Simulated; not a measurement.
# The self-interstitial Ti_i (4-fold void) in TiO2 (I4_1/amd) at charge +2

Wanted: the geometry of Ti_i (4-fold void) at charge +2 in TiO2 (I4_1/amd), and the states that it brings. We take a cell of 96 host atoms with 1 Ti put in.

Program: an electronic-structure code. Level of theory: plane-wave PAW DFT, r2SCAN; relaxation and single points of a defect supercell at fixed charge in a uniform background. Results are calculated unless marked as measured.

### 1. The starting structure

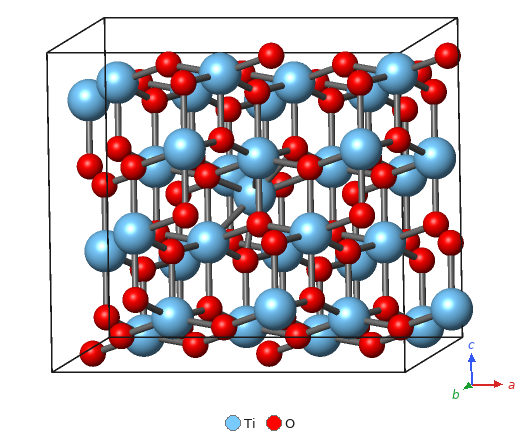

Start, viewed slightly off an axis; titanium blue, oxygen red.

The cell holds 97 atoms: 33 Ti and 64 O. Its edges and angles: a = 10.684 Å, b = 10.684 Å, c = 9.593 Å, α = 90.0°, β = 90.0°, γ = 90.0°. It derives from TiO2 (space group I4_1/amd). Nearest the centre at fractional (0.525, 0.475, 0.410): Ti97 at 0.00 Å, O85 at 1.98 Å, O66 at 1.98 Å, O81 at 1.98 Å, O12 at 1.98 Å, Ti77 at 2.46 Å, Ti8 at 2.46 Å, Ti75 at 2.57 Å. The cell carries charge +2.

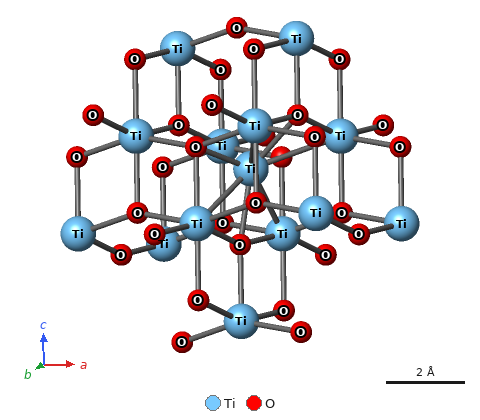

The atoms within 5 Å of the centre.

Known beforehand: the electronic dielectric constant, (6.86, 6.86, 6.30), and the static one, (65.68, 65.68, 30.22), computed on the host (DFPT, PBEsol, on the r2SCAN cell), and a cell off the functional's own equilibrium shifts the ionic part.

The cell's shortest repeat is 9.6 Å.

The run is spin-polarised, with the moment locked to 2 μB.

### 2. Relaxation, r2SCAN

Random displacements of about 0.05 Å break the site symmetry at the start, so that the relaxation can reach a distorted minimum if there is one. Forces are taken at one point at (¼, ¼, ¼). The cell holds 2 electrons fewer than the neutral one, with a uniform background that keeps it neutral on the whole. The moment is locked at 2 μB to get this spin state; other moments, where tried, are runs of their own.

qp2_M2.relax/input.yaml reads:

```yaml
crystal:
  lattice:
    - [3.77722781, 3.77722781, 0.0]
    - [-3.77722781, 3.77722781, 0.0]
    - [0.0, 0.0, 9.59309384]
  atoms:
    - { symbol: Ti, position: [0.0, 0.0, 0.0] }
    - { symbol: Ti, position: [0.0, 0.5, 0.5] }
    - { symbol: Ti, position: [0.5, 0.0, 0.5] }
    - { symbol: Ti, position: [0.5, 0.5, 0.0] }
    - { symbol: Ti, position: [0.25, 0.25, 0.25] }
    - { symbol: Ti, position: [0.25, 0.75, 0.75] }
    - { symbol: Ti, position: [0.75, 0.25, 0.75] }
    - { symbol: Ti, position: [0.75, 0.75, 0.25] }
    - { symbol: O, position: [0.25, 0.25, 0.45716038] }
    - { symbol: O, position: [0.25, 0.75, 0.95716038] }
    - { symbol: O, position: [0.75, 0.25, 0.95716038] }
    - { symbol: O, position: [0.75, 0.75, 0.45716038] }
    - { symbol: O, position: [0.0, 0.0, 0.20716038] }
    - { symbol: O, position: [0.0, 0.5, 0.70716038] }
    - { symbol: O, position: [0.5, 0.0, 0.70716038] }
    - { symbol: O, position: [0.5, 0.5, 0.20716038] }
    - { symbol: O, position: [0.25, 0.25, 0.04283962] }
    - { symbol: O, position: [0.25, 0.75, 0.54283962] }
    - { symbol: O, position: [0.75, 0.25, 0.54283962] }
    - { symbol: O, position: [0.75, 0.75, 0.04283962] }
    - { symbol: O, position: [0.0, 0.0, 0.79283962] }
    - { symbol: O, position: [0.0, 0.5, 0.29283962] }
    - { symbol: O, position: [0.5, 0.0, 0.29283962] }
    - { symbol: O, position: [0.5, 0.5, 0.79283962] }
  supercell: [2, 2, 1]
  defects:
    - { interstitial: { symbol: Ti, position: [0.525047, 0.474953, 0.409533] } }
total_charge: 2
basis:
  ecutwfc: 500
  xc_grid: 2
hamiltonian:
  xc: r2scan
  pseudopotentials: { kind: paw, paw: { folder: soft_1 } }
kpoints:
  mp_grid: { grid: [1, 1, 1], shift: [0.25, 0.25, 0.25] }
magnetization:
  spin_polarized: true
  initial_magnetization: 2
  spin_locking: { lock_magnetization: hard }
scf:
  occupations: { method: fixed }
  max_iter: 80
output:
  forces: true
  charged_corrections: { epsilon: [6.86, 6.86, 6.3], static_epsilon: [65.68, 65.68, 30.22] }
relax:
  f_tol: 0.02
  max_steps: 80
  random_displacement: { amplitude: 0.05, seed: 8095 }
checkpoint:
  write: "../qp2_M2.relax.run"
  compress: false
  write_wavefunctions: true
  write_every: 100000
```

Launch:

```sh
> dft run input.yaml --threads 32 --pin off --max-ram 56524MiB --backend cuda --events-out ev --progress --plain --runs-dir out --max-vram 78GiB
```

The log of the run:

```text
[... repeated set-up lines and file paths are left out, and long positions are rounded to six places ...]
Warning: This run holds its total moment fixed (magnetization.spin_locking.lock_magnetization: hard) and mixes its density by anderson or broyden (scf.mixing.algorithm, typed or taken by auto). Slabs  [...]
Engine: dft, aarch64-unknown-linux-gnu
[...]
Pseudopotential: Ti, paw, valence charge 12, recommended cutoff 500 eV (meta_gga), soft_1/Ti.paw
Pseudopotential: O, paw, valence charge 6, recommended cutoff 500 eV (meta_gga), soft_1/O.paw
Functional definition: r2SCAN
[...]
Crystal: 97 atoms, lattice volume = 1094.952 Å³
Basis set: ecut = 500 eV, 27819 PW (Γ), exchange–correlation on 160×160×144 points (8 copies of the dense FFT grid, shifted against one another)
Bands: 487, of which v1, the nominal top of the filled ones, is band 389 counted from 1 (388 counted from 0)
[...]
relax step   1: F+E_penalty+E_count = -119203.08115969 eV  Δ(F+E_penalty+E_count) = +0.000e0 eV  max|allowed force component| = 5.134e0 eV/Å  Δτ_max = 0.0000 Å  (14 SCF iters, dr2 threshold 1.00e-5 eV [...]
[... the SCF cycles and remarks between the steps are left out from here to the last step ...]
relax step   7: F+E_penalty+E_count = -119208.31687808 eV  Δ(F+E_penalty+E_count) = -1.366e-2 eV  max|allowed force component| = 5.241e-1 eV/Å  Δτ_max = 0.0745 Å  (14 SCF iters, accepted)
relax step  10: F+E_penalty+E_count = -119208.36518876 eV  Δ(F+E_penalty+E_count) = -7.278e-3 eV  max|allowed force component| = 8.387e-2 eV/Å  Δτ_max = 0.0142 Å  (13 SCF iters, accepted)
[...]
SCF 12 converged in 11 iterations: F = -119208.368771 eV  dr2 = 4.51e-8
[...]
relax step  13: F+E_penalty+E_count = -119208.36994923 eV  Δ(F+E_penalty+E_count) = -8.350e-4 eV  max|allowed force component| = 1.649e-2 eV/Å  Δτ_max = 0.0074 Å  (10 SCF iters, accepted)
[...]
```

Wall time 23 s (1 × NVIDIA GB200 with 32 threads of Arm Neoverse V2, shared host); peak memory 3.1 GiB.

Relaxation path:

| step | energy less that of the first step (eV) | largest force component (eV/Å) |
| --- | --- | --- |
| 1 | 0.0000 | 5.1343 |
| 2 | -3.8921 | 1.8241 |
| 3 | -4.8852 | 0.7012 |
| 4 | -5.0422 | 0.3867 |
| 5 | -5.2221 | 0.4320 |
| 6 | -5.1746 | 0.4656 |
| 7 | -5.2357 | 0.5241 |
| 8 | -5.2768 | 0.1058 |
| 9 | -5.2634 | 0.2870 |
| 10 | -5.2840 | 0.0839 |
| 11 | -5.2880 | 0.0366 |
| 12 | -5.2876 | 0.0557 |
| 13 | -5.2888 | 0.0165 |

Relaxation steps 6, 9, 12 were tried and not accepted.

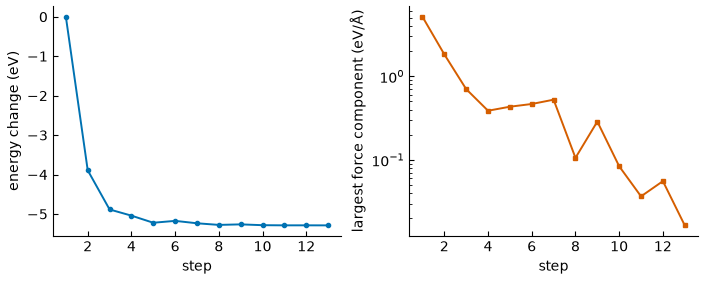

Energy and largest force along the relaxation.

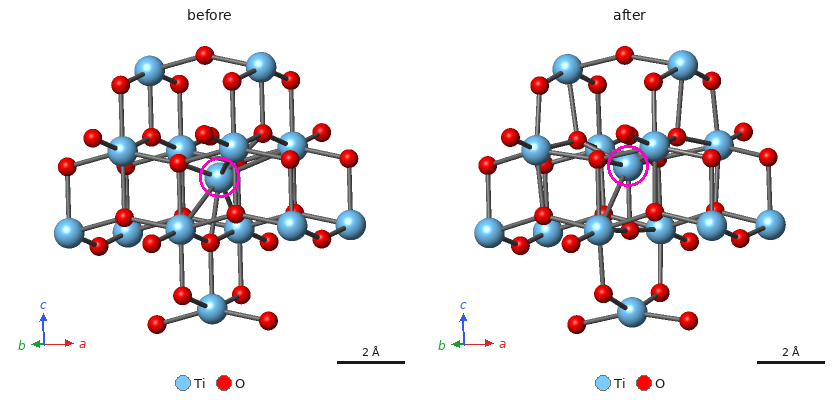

Before and after: the atoms that start within 5 Å of the centre. Ti97, which moves most, is ringed if it is among them.

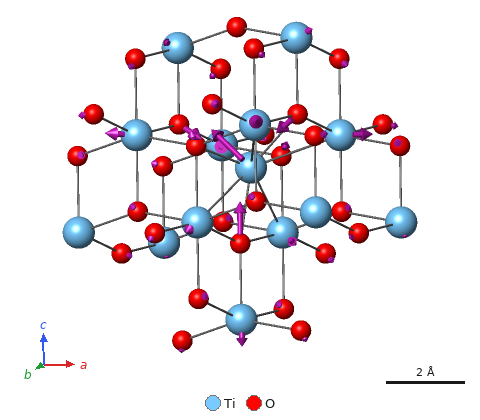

Displacements in the relaxation from the typed sites near the centre, exaggerated, the mean shift taken out; the longest in the cell stands for 0.50 Å.

The atoms that moved most (Å, from the sites as typed, ahead of the random displacement, the mean shift of all atoms taken out):

| atom | dx | dy | dz | length |
| --- | --- | --- | --- | --- |
| Ti97 | -0.374 | -0.004 | 0.327 | 0.497 |
| O85 | 0.004 | 0.001 | 0.335 | 0.335 |
| O43 | 0.204 | 0.001 | -0.125 | 0.239 |
| O66 | -0.195 | 0.001 | -0.125 | 0.232 |
| Ti50 | 0.126 | -0.163 | 0.010 | 0.207 |
| Ti75 | 0.128 | 0.160 | 0.009 | 0.205 |
| Ti27 | -0.118 | -0.163 | 0.010 | 0.202 |
| Ti74 | -0.120 | 0.160 | 0.009 | 0.200 |

The largest force component ends at 0.0165 eV/Å, within the tolerance of 0.02 eV/Å. The energy fell by 5.29 eV, counted from the randomly displaced start.

Neighbours of Ti97 at the end:

| atom | distance (Å) |
| --- | --- |
| O66 | 1.881 |
| O43 | 1.881 |
| O85 | 1.933 |
| O12 | 1.951 |
| O81 | 1.952 |
| Ti8 | 2.750 |
| Ti77 | 2.757 |
| Ti27 | 2.922 |
| Ti50 | 2.922 |
| Ti75 | 2.927 |
| Ti74 | 2.927 |

### 3. Levels and charges at this geometry

Defect states can disperse in a cell of this size, so the energy is taken again at a 2×2×2 shifted mesh, on the relaxed structure. This run also reports how far each state near the gap is spread, and the spin density at the nuclei.

The sampling is now a 2×2×2 shifted mesh.

qp2_M2.point/input.yaml reads:

```yaml
crystal:
  checkpoint: "../qp2_M2.relax.run"
  host: checkpoint
total_charge: 2
basis:
  ecutwfc: 500
  xc_grid: 2
hamiltonian:
  xc: r2scan
  pseudopotentials: { kind: paw, paw: { folder: soft_1 } }
kpoints:
  mp_grid: { grid: [2, 2, 2], shift: [0.5, 0.5, 0.5] }
magnetization:
  spin_polarized: true
  initial_magnetization: 2
  spin_locking: { lock_magnetization: hard }
scf:
  occupations: { method: fermi_dirac, width: 0.01 }
  max_iter: 80
output:
  forces: true
  eigenvalues: true
  charged_corrections:
    epsilon: [6.86, 6.86, 6.3]
    static_epsilon: [65.68, 65.68, 30.22]
    defect_position: [0.525047, 0.474953, 0.409533]
  eigenstates: { localisation: true }
  populations: true
  efg: {}
  band_densities: [{ bands: [v1, v1] }, { bands: [c1, c1] }]
  write_density: true
  write_potential: true
  volumetric_format: npy
checkpoint:
  read: "../qp2_M2.relax.run"
  write: "../qp2_M2.point.run"
  compress: false
  write_wavefunctions: false
  write_every: 100000
```

The log of the run:

```text
[...]
crystal.checkpoint: the structure is that of <dir>, a `relax` run, at its step 13: its result, under r2scan at a charge of 2 e; 97 atoms read, 0 with a starting moment; crystal.structure_sha256 for th [...]
[...]
Crystal: 97 atoms, lattice volume = 1094.952 Å³
Basis set: ecut = 500 eV, 27819 PW (Γ), exchange–correlation on 160×160×144 points (8 copies of the dense FFT grid, shifted against one another)
Bands: 487, of which v1, the nominal top of the filled ones, is band 389 counted from 1 (388 counted from 0)
[...]
k-points: 4 of 8 (time reversal used)
[...]
SCF iter   1: F=—  HF=-119208.345445 eV  |F-HF|=—  |Δ(HF+E_count)|=         —  Δρ=6.65e-4 (↑6.65e-4 ↓6.94e-5)  dr2=1.09e-2  dr2_τ=1.14e-4  dr2_m=1.14e-3  M=2.000 μB ∫|m|=2.424 μB  β_m=1.20  ethr=1.40e [...]
[...]
SCF 1 converged in 11 iterations: F = -119208.350434 eV  dr2 = 1.95e-8
[...]
SCF converged after 11 iterations
[...]
--- Löwdin populations: 97 sites ---
[...]
spilling = 0.003194 (of n_electrons = 778.000000)
--- Band densities, each state counted as filled ---
[...]
```

It took 14 s on 1 × NVIDIA GB200 with 32 threads; peak memory 3.9 GiB; 3.3 min of CPU time.

Under r2SCAN at a 2×2×2 shifted mesh the largest force component on this structure is 0.06 eV/Å.

States next to the filling edge at the first k-point, on the run's own zero (eigenstates.tsv). The participation number counts the atoms that a state is spread over, of 97; bands count from 0.

| spin | band | energy (eV) | occupation | participation | largest share on | share |
| --- | --- | --- | --- | --- | --- | --- |
| down | 382 | 6.773 | 1.00 | 31.6 | O96 | 0.08 |
| down | 383 | 6.799 | 1.00 | 36.2 | O85 | 0.07 |
| down | 384 | 6.814 | 1.00 | 36.4 | O37 | 0.06 |
| down | 385 | 6.848 | 1.00 | 37.8 | O17 | 0.05 |
| down | 386 | 6.939 | 1.00 | 24.5 | O21 | 0.07 |
| down | 387 | 6.993 | 1.00 | 32.4 | O70 | 0.05 |
| down | 388 | 10.068 | 0.00 | 45.3 | Ti78 | 0.04 |
| down | 389 | 10.165 | 0.00 | 42.8 | Ti74 | 0.05 |
| down | 390 | 10.404 | 0.00 | 40.8 | Ti4 | 0.05 |
| down | 391 | 10.452 | 0.00 | 14.7 | Ti97 | 0.14 |
| down | 392 | 10.502 | 0.00 | 29.5 | Ti74 | 0.07 |
| up | 384 | 6.817 | 1.00 | 37.0 | O37 | 0.06 |
| up | 385 | 6.854 | 1.00 | 37.8 | O17 | 0.05 |
| up | 386 | 6.944 | 1.00 | 24.3 | O21 | 0.07 |
| up | 387 | 7.000 | 1.00 | 32.3 | O70 | 0.05 |
| up | 388 | 9.679 | 1.00 | 5.8 | Ti97 | 0.31 |
| up | 389 | 9.944 | 1.00 | 38.3 | Ti78 | 0.04 |
| up | 390 | 10.053 | 0.03 | 37.5 | Ti74 | 0.05 |
| up | 391 | 10.285 | 0.00 | 39.6 | Ti4 | 0.06 |
| up | 392 | 10.406 | 0.00 | 28.8 | Ti97 | 0.07 |
| up | 393 | 10.441 | 0.00 | 36.1 | Ti5 | 0.06 |
| up | 394 | 10.485 | 0.00 | 28.8 | Ti31 | 0.06 |

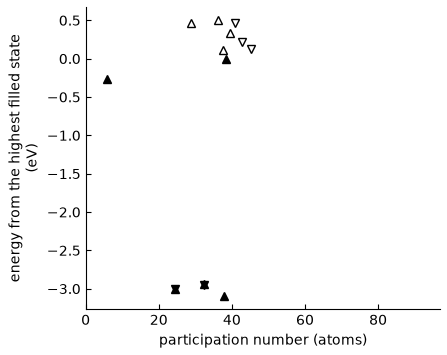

States next to the filling edge at the first k-point: energy against spread. Filled marks are occupied, open marks empty; triangles up and down are the spins.

The largest moments in the atoms' spheres: Ti97 0.29, Ti8 0.17, Ti77 0.16, Ti6 0.03, Ti7 0.03, Ti79 0.03 μB.

Isotropic hyperfine couplings from the contact spin densities (Fermi contact term with core polarisation, no dipolar part), the largest:

| atom | isotope | distance from the centre (Å) | contact spin density (e/Å³) | A (MHz) |
| --- | --- | --- | --- | --- |
| Ti97 | 47Ti | 0.49 | -0.414 | 7.7 |
| Ti8 | 47Ti | 2.57 | -0.271 | 5.1 |
| Ti77 | 47Ti | 2.57 | -0.255 | 4.8 |
| O85 | 17O | 1.66 | -0.0747 | 3.4 |
| Ti73 | 47Ti | 4.09 | -0.0700 | 1.3 |
| Ti6 | 47Ti | 5.51 | -0.0553 | 1.0 |
| Ti7 | 47Ti | 5.25 | -0.0552 | 1.0 |
| Ti30 | 47Ti | 6.89 | -0.0550 | 1.0 |
| Ti55 | 47Ti | 6.24 | -0.0550 | 1.0 |
| Ti78 | 47Ti | 5.52 | -0.0545 | 1.0 |

From the caveats of place-levels on the r2SCAN run of this state at a 2×2×2 shifted mesh, each cut to its opening words:

- charge +2 (2 μB): it parts from the run at its places by a charge that spreads by about 5.1 Å along one vector (1.9 Å or more is wide), by its potential at epsilon [6.86, 6.86, [...]
- charge +2 (2 μB): a band-filling correction moves a carrier to the host's band edge, which changes its energy by -0.342 eV
- charge +2 (2 μB): its displacements don't fall off away from the defect: farther atoms stand 0.021 Å off the host's places
- charge +2 (2 μB): flagged: stability check not made

### 4. What came out

| Item | Value |
| --- | --- |
| charge | +2 |
| total moment | 2.00 μB, locked in the input |
| energy gained in the first finished relaxation of this state as set up | 5.29 eV, from the start as set up |
| largest displacement from the places given at the start | 0.50 Å |
| neighbours of Ti97 | O 1.88, O 1.88, O 1.93, O 1.95, O 1.95, Ti 2.75, Ti 2.76 Å |
| states at the filling edge | filled in part |
| largest moment in an atom's sphere | 0.29 μB on Ti97 |

What this shows: At charge +2 the cell relaxes by 5.29 eV from its start (a figure that depends in part on that start) in its first finished relaxation; after the last one (r2SCAN) atoms stand up to 0.50 Å from the places given at the start. place-levels (r2SCAN) holds charge +2 at 2 μB (lowest) and 0 μB (0.13 eV over the lowest), and puts (+3/+2) at 2.54 eV (with band filling) (no change of the lowest state) and (+2/+1) at 2.56 eV (with band filling) (no change of the lowest state) above the valence top, with a gap of 2.54 eV. The energy fell by 5.289 eV from the randomly displaced start; against the sites as typed, Ti97 ends farthest off, by 0.50 Å, once the mean shift is taken out. Against a neutral run at the same places, place-levels reads the difference in charge as wide (5.14 Å where it is widest against the cell, wide from 1.85 Å); the carrier so read can be that of either run. Under r2SCAN at a 2×2×2 shifted mesh, some levels at the filling edge are filled in part, under a smearing of 0.01 eV. Under r2SCAN at a 2×2×2 shifted mesh, the place-levels run that reads this state adds a band-filling term of -0.34 eV, which it does where it finds carriers beyond a band edge of the host. Under r2SCAN the spin or a carrier reads as spread out; as far as it is, those hyperfine couplings shrink as the cell grows and aren't those of a centre alone. Limits: r2SCAN makes the gap too small and tends to spread out bound carriers.

[Logs are printed without paths, hosts, clocks, repeated set-up lines and the standing remarks that a program may print on its own settings, such as how far it seeks lower states.]

[Hosts, paths, dates, database ids (printed as entryN), source tags and the programs' standing remarks are cut or masked in the printed files.]

[A defect's name tells the site on which it was built; relaxed atoms can leave that site.]

[For some hosts the program warned that the k-mesh of the response run may be too coarse for force constants and the static dielectric constant; such warnings are not shown here.]
